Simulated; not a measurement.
**Run report: C, single-point calculation (part 1 of 2)**

System: C (slab, 32 atoms in the cell).
Method: DFT PBE, scalar-relativistic, plane waves, PAW, PAW set soft_1, no spin polarisation.

The structure derives from an entry of the Crystallography Open Database. Figures and captions count atoms from 1; the log counts them from 0 in places.

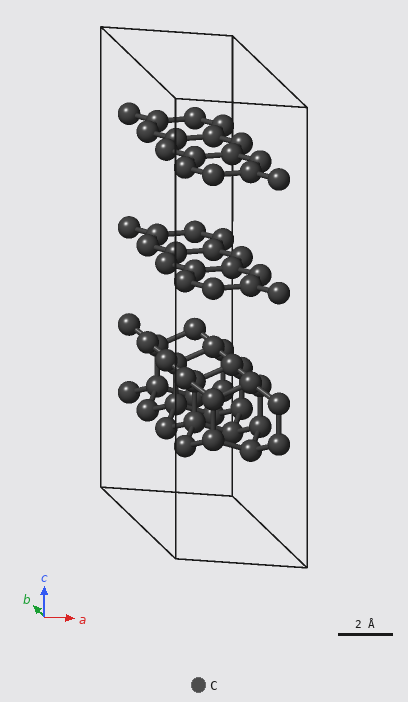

Fig. 1: The input geometry (ball-and-stick view of the 1 × 2 repeat of the cell, with the vacuum cut short, seen slightly off an axis). An atom can appear more than once, as a periodic image. Near neighbours in the periodic cell (some may lie outside the picture): C has 3 C at 1.45 to 1.54 Å; C has 4 C at 1.54 to 1.57 Å.

Key numbers

```csv
quantity,value
outcome,converged
electrons treated,128
free energy,−8011.4192 eV
"work function, top face",4.41 eV
"work function, bottom face",5.77 eV
Fermi energy,0.736 eV
gap on the k-point mesh,0.02 eV
work function (upper face),4.41 eV
largest force (length of the vector),5.932 eV/Å
hardware,"4 threads of Intel Xeon (Granite Rapids), 16 GiB of memory available, shared host"
wall time,8.6 s (CPU time 33 s)
peak memory,1.4 GiB
```

Input
```yaml
crystal:
  lattice:
    - [5.0231639016, 0.0, 0.0]
    - [-2.5115819508, 4.3501875461, 0.0]
    - [0.0, 0.0, 26.2378626664]
  atoms:
    - { symbol: C, position: [0.1666666667, 0.3333333333, 0.1524514421] }
    - { symbol: C, position: [0.1666666667, 0.8333333333, 0.1524514421] }
    - { symbol: C, position: [0.6666666667, 0.3333333333, 0.1524514421] }
    - { symbol: C, position: [0.6666666667, 0.8333333333, 0.1524514421] }
    - { symbol: C, position: [0.3333333333, 0.1666666667, 0.1724405021] }
    - { symbol: C, position: [0.3333333333, 0.6666666667, 0.1724405021] }
    - { symbol: C, position: [0.8333333333, 0.1666666667, 0.1724405021] }
    - { symbol: C, position: [0.8333333333, 0.6666666667, 0.1724405021] }
    - { symbol: C, position: [0.3333333333, 0.1666666667, 0.2321134889] }
    - { symbol: C, position: [0.3333333333, 0.6666666667, 0.2321134889] }
    - { symbol: C, position: [0.8333333333, 0.1666666667, 0.2321134889] }
    - { symbol: C, position: [0.8333333333, 0.6666666667, 0.2321134889] }
    - { symbol: C, position: [0.1666666667, 0.3333333333, 0.2521025489] }
    - { symbol: C, position: [0.1666666667, 0.8333333333, 0.2521025489] }
    - { symbol: C, position: [0.6666666667, 0.3333333333, 0.2521025489] }
    - { symbol: C, position: [0.6666666667, 0.8333333333, 0.2521025489] }
    - { symbol: C, position: [0.1666666667, 0.3333333333, 0.3947264766] }
    - { symbol: C, position: [0.1666666667, 0.8333333333, 0.3947264766] }
    - { symbol: C, position: [0.6666666667, 0.3333333333, 0.3947264766] }
    - { symbol: C, position: [0.6666666667, 0.8333333333, 0.3947264766] }
    - { symbol: C, position: [0.3333333333, 0.1666666667, 0.3947671926] }
    - { symbol: C, position: [0.3333333333, 0.6666666667, 0.3947671926] }
    - { symbol: C, position: [0.8333333333, 0.1666666667, 0.3947671926] }
    - { symbol: C, position: [0.8333333333, 0.6666666667, 0.3947671926] }
    - { symbol: C, position: [0.3333333333, 0.1666666667, 0.5617021041] }
    - { symbol: C, position: [0.3333333333, 0.6666666667, 0.5617021041] }
    - { symbol: C, position: [0.8333333333, 0.1666666667, 0.5617021041] }
    - { symbol: C, position: [0.8333333333, 0.6666666667, 0.5617021041] }
    - { symbol: C, position: [0.1666666667, 0.3333333333, 0.5616720293] }
    - { symbol: C, position: [0.1666666667, 0.8333333333, 0.5616720293] }
    - { symbol: C, position: [0.6666666667, 0.3333333333, 0.5616720293] }
    - { symbol: C, position: [0.6666666667, 0.8333333333, 0.5616720293] }
basis:
  ecutwfc: 420
kpoints:
  mp_grid: { grid: [6, 6, 1] }
hamiltonian:
  xc: pbe
  pseudopotentials: { kind: paw, paw: { folder: soft_1 } }
scf:
  occupations: { method: gaussian, width: 0.05 }
output:
  forces: true
  eigenvalues: true
efield:
  axis: 3
  dipole_correction: true
  ramp_width: 0.04
```

Command:
```bash
dft run input.yaml --threads 4 --pin off --max-ram 12288MiB --backend cpu --events-out ev --progress --plain --runs-dir out
```

The program's output
```
Engine: dft, x86_64-unknown-linux-gnu
Pseudopotentials: kind: paw
Pseudopotential: C, paw, valence charge 4, recommended cutoff 420 eV (normal), [file]
Functional definition: PBE
  parameter kappa = 0.804
  parameter beta = 0.06672455060314922
  exchange = pbe_x(kappa = kappa, mu = beta*pi^2/3)
  correlation = pbe_c(beta = beta)
Crystal: 32 atoms, lattice volume = 573.342 Å³
Basis set: ecut = 420 eV, 11313 PW (Γ), exchange–correlation on 72×72×360 points (8 copies of the dense FFT grid, shifted against one another)
Bands: 96, of which v1, the nominal top of the filled ones, is band 64 counted from 1 (63 counted from 0)
Symmetry: 24 space group operations
Space group: P3m1 (ITA 156), of the structure as read, at distance tolerance 8.3e-5 Å
k-points: 7 of 36 (time reversal used)
Non-local potential: C, projectors of the file, l = 0: 2, l = 1: 2, l = 2: 1
PAW form: soft (Blöchl's): semilocal exchange-correlation on the pseudo side does not see the compensation charge
PAW one-centre angular grid: C, 110 points (default); XC on 64 Gauss nodes
Initial density: superposition of atomic densities (neutral atoms: chi_scale 0, normalization atom)
Initial wavefunctions: pseudopotential atomic-orbital guess
Functional: x = pbe(κ = 0.804, μ = 0.2195149727645171), c = pbe(β = 0.06672455060314922)
SCF iter   1: F=—  HF=-8023.394490 eV  |F-HF|=—  |Δ(HF+E_count)|=         —  Δρ=7.72e-2  dr2=3.05e1  ethr=3.10e-3  p=0.000 e·Å  D=4.37e-7 V/Å  ΔV_dip=-0.00 eV  dr2_dipole=3.27e-1  V_vac-E_F(+/−)=8.34/8.34 eV  ⟨swp⟩=7.1  Hψ=3451  notcnv=0  defer=76
efield: sawtooth ramp at fractional position 0.8371 (placed from the atoms, in the widest stretch of the axis that holds none; the zero of the levels goes with the place), width 0.0400; the density the first Hamiltonian is built on has a dipole p = 0.000 e·Å; the dipole correction subtracts the counter field D = 4.37e-7 V/Å, which shifts the + side's vacuum level by -0.00 eV against the − side's; the planar-averaged density in the ramp window peaks in size at 8.0e-7 e/Å³
preconditioner: auto → LDOS  [insulator: Δε(μ)=0.150 eV  Ē_g=15.212 eV  σ=0.050 eV  W_gap=0.67  n_scr=94 (ndim 8)  ℏωp=17.5 eV  f_vac=0.458  D(μ)=6.86/eV (n_scr^D=30)  ε∞_Penn≈2.3  β→1.0]
SCF iter   2: F=—  HF=-8021.882435 eV  |F-HF|=—  |Δ(HF+E_count)|=    1.51e0  Δρ=4.51e-2  dr2=4.23e2  ethr=3.10e-3  p=1.066 e·Å  D=3.37e-1 V/Å  ΔV_dip=-8.83 eV  dr2_dipole=4.02e2  V_vac-E_F(+/−)=-1.34/7.49 eV  ⟨swp⟩=10.3  Hψ=3001  notcnv=0  defer=175  recentre
SCF iter   3: F=—  HF=-8012.968487 eV  |F-HF|=—  |Δ(HF+E_count)|=    8.91e0  Δρ=2.84e-2  dr2=1.37e1  ethr=3.10e-3  p=-0.196 e·Å  D=-6.20e-2 V/Å  ΔV_dip=1.63 eV  dr2_dipole=7.01e0  V_vac-E_F(+/−)=8.82/7.20 eV  ⟨swp⟩=3.7  Hψ=1569  notcnv=0  defer=175
SCF iter   4: F=—  HF=-8011.693281 eV  |F-HF|=—  |Δ(HF+E_count)|=    1.28e0  Δρ=5.64e-3  dr2=9.41e-1  ethr=3.10e-3  p=-0.326 e·Å  D=-1.03e-1 V/Å  ΔV_dip=2.70 eV  dr2_dipole=4.21e-1  V_vac-E_F(+/−)=9.01/6.33 eV  ⟨swp⟩=2.4  Hψ=1095  notcnv=0  defer=177
SCF iter   5: F=—  HF=-8011.561769 eV  |F-HF|=—  |Δ(HF+E_count)|=   1.32e-1  Δρ=3.99e-3  dr2=6.93e-1  ethr=7.35e-4  p=-0.019 e·Å  D=-5.94e-3 V/Å  ΔV_dip=0.16 eV  dr2_dipole=4.53e-1  V_vac-E_F(+/−)=6.20/6.05 eV  ⟨swp⟩=2.7  Hψ=838  notcnv=0  defer=177
SCF iter   6: F=—  HF=-8011.641398 eV  |F-HF|=—  |Δ(HF+E_count)|=   7.96e-2  Δρ=5.76e-3  dr2=5.05e0  ethr=5.42e-4  p=-0.087 e·Å  D=-2.75e-2 V/Å  ΔV_dip=0.72 eV  dr2_dipole=3.94e0  V_vac-E_F(+/−)=6.61/5.89 eV  ⟨swp⟩=2.4  Hψ=802  notcnv=0  defer=177  recentre
SCF iter   7: F=—  HF=-8011.519222 eV  |F-HF|=—  |Δ(HF+E_count)|=   1.22e-1  Δρ=1.74e-3  dr2=3.81e-1  ethr=5.42e-4  p=-0.054 e·Å  D=-1.72e-2 V/Å  ΔV_dip=0.45 eV  dr2_dipole=3.31e-1  V_vac-E_F(+/−)=6.36/5.92 eV  ⟨swp⟩=2.1  Hψ=979  notcnv=0  defer=174
SCF iter   8: F=—  HF=-8011.476780 eV  |F-HF|=—  |Δ(HF+E_count)|=   4.24e-2  Δρ=1.47e-3  dr2=3.32e-1  ethr=2.97e-4  p=0.026 e·Å  D=8.25e-3 V/Å  ΔV_dip=-0.22 eV  dr2_dipole=2.73e-1  V_vac-E_F(+/−)=5.61/5.83 eV  ⟨swp⟩=1.0  Hψ=498  notcnv=0  defer=174
SCF iter   9: F=—  HF=-8011.430780 eV  |F-HF|=—  |Δ(HF+E_count)|=   4.60e-2  Δρ=1.19e-3  dr2=1.42e-1  ethr=2.60e-4  p=0.098 e·Å  D=3.09e-2 V/Å  ΔV_dip=-0.81 eV  dr2_dipole=3.74e-2  V_vac-E_F(+/−)=4.98/5.80 eV  ⟨swp⟩=1.1  Hψ=780  notcnv=0  defer=174
SCF iter  10: F=—  HF=-8011.440505 eV  |F-HF|=—  |Δ(HF+E_count)|=   9.72e-3  Δρ=1.97e-3  dr2=6.19e-1  ethr=1.11e-4  p=0.176 e·Å  D=5.55e-2 V/Å  ΔV_dip=-1.46 eV  dr2_dipole=3.87e-1  V_vac-E_F(+/−)=4.31/5.77 eV  ⟨swp⟩=1.6  Hψ=618  notcnv=0  defer=174  recentre
SCF iter  11: F=—  HF=-8011.435722 eV  |F-HF|=—  |Δ(HF+E_count)|=   4.78e-3  Δρ=1.32e-3  dr2=2.87e-1  ethr=1.11e-4  p=0.128 e·Å  D=4.05e-2 V/Å  ΔV_dip=-1.06 eV  dr2_dipole=2.09e-1  V_vac-E_F(+/−)=4.72/5.78 eV  ⟨swp⟩=1.1  Hψ=771  notcnv=0  defer=177
SCF iter  12: F=—  HF=-8011.420625 eV  |F-HF|=—  |Δ(HF+E_count)|=   1.51e-2  Δρ=4.98e-4  dr2=3.36e-2  ethr=1.11e-4  p=0.158 e·Å  D=4.99e-2 V/Å  ΔV_dip=-1.31 eV  dr2_dipole=1.93e-2  V_vac-E_F(+/−)=4.46/5.77 eV  ⟨swp⟩=1.0  Hψ=573  notcnv=0  defer=178
SCF iter  13: F=—  HF=-8011.419616 eV  |F-HF|=—  |Δ(HF+E_count)|=   1.01e-3  Δρ=2.22e-4  dr2=5.16e-3  ethr=2.63e-5  p=0.162 e·Å  D=5.11e-2 V/Å  ΔV_dip=-1.34 eV  dr2_dipole=2.29e-3  V_vac-E_F(+/−)=4.43/5.77 eV  ⟨swp⟩=1.1  Hψ=533  notcnv=0  defer=178
SCF iter  14: F=—  HF=-8011.419575 eV  |F-HF|=—  |Δ(HF+E_count)|=   4.12e-5  Δρ=3.01e-4  dr2=1.49e-2  ethr=4.03e-6  p=0.161 e·Å  D=5.09e-2 V/Å  ΔV_dip=-1.34 eV  dr2_dipole=1.05e-2  V_vac-E_F(+/−)=4.43/5.77 eV  ⟨swp⟩=1.6  Hψ=581  notcnv=0  defer=178  recentre
SCF iter  15: F=—  HF=-8011.419280 eV  |F-HF|=—  |Δ(HF+E_count)|=   2.95e-4  Δρ=7.41e-5  dr2=9.23e-4  ethr=4.03e-6  p=0.163 e·Å  D=5.14e-2 V/Å  ΔV_dip=-1.35 eV  dr2_dipole=6.51e-4  V_vac-E_F(+/−)=4.42/5.77 eV  ⟨swp⟩=1.0  Hψ=493  notcnv=0  defer=178
SCF iter  16: F=—  HF=-8011.419281 eV  |F-HF|=—  |Δ(HF+E_count)|=   9.16e-7  Δρ=2.23e-5  dr2=8.60e-5  ethr=7.21e-7  p=0.163 e·Å  D=5.15e-2 V/Å  ΔV_dip=-1.35 eV  dr2_dipole=6.15e-5  V_vac-E_F(+/−)=4.42/5.77 eV  ⟨swp⟩=1.4  Hψ=512  notcnv=0  defer=178
SCF iter  17: F=—  HF=-8011.419162 eV  |F-HF|=—  |Δ(HF+E_count)|=   1.19e-4  Δρ=3.39e-6  dr2=2.22e-7  ethr=6.72e-8  p=0.163 e·Å  D=5.15e-2 V/Å  ΔV_dip=-1.35 eV  dr2_dipole=1.30e-8  V_vac-E_F(+/−)=4.42/5.77 eV  ⟨swp⟩=2.0  Hψ=782  notcnv=0  defer=178
SCF iter  18: F=—  HF=-8011.419162 eV  |F-HF|=—  |Δ(HF+E_count)|=   2.94e-7  Δρ=5.49e-6  dr2=3.86e-6  ethr=7.81e-11  p=0.163 e·Å  D=5.15e-2 V/Å  ΔV_dip=-1.35 eV  dr2_dipole=2.91e-6  V_vac-E_F(+/−)=4.42/5.77 eV  ⟨swp⟩=38.3  Hψ=7936  notcnv=0
SCF iter  19: F=—  HF=-8011.419162 eV  |F-HF|=—  |Δ(HF+E_count)|=   2.18e-8  Δρ=1.88e-6  dr2=5.98e-7  ethr=1.73e-10  p=0.163 e·Å  D=5.15e-2 V/Å  ΔV_dip=-1.35 eV  dr2_dipole=4.16e-7  V_vac-E_F(+/−)=4.42/5.77 eV  ⟨swp⟩=2.0  Hψ=640  notcnv=0
SCF iter  20: F=-8011.419162 eV  HF=-8011.419162 eV  |F-HF|=2.21e-8  |Δ(HF+E_count)|=   8.10e-9  Δρ=3.73e-7  dr2=1.41e-8  ethr=7.81e-11  p=0.163 e·Å  D=5.15e-2 V/Å  ΔV_dip=-1.35 eV  dr2_dipole=8.69e-9  V_vac-E_F(+/−)=4.42/5.77 eV  ⟨swp⟩=7.7  Hψ=2366  notcnv=0
SCF 1 converged in 20 iterations: F = -8011.419162 eV  dr2 = 1.41e-8
  greatest PAW one-centre occupation: 0.663 electrons in one spin orbital (limit 2), on the C atom at site 3 (counted from 0), in its partial waves of l = 0
```

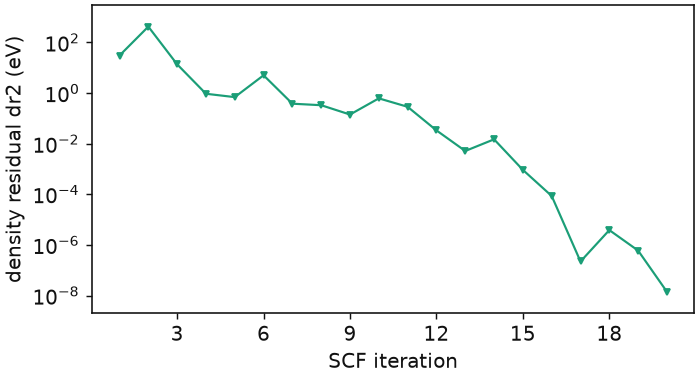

Fig. 2: Convergence of the self-consistent field: density residual dr2 against the SCF iteration. The residual falls unevenly and jumps up by a factor of two or more 5 times on the way down.
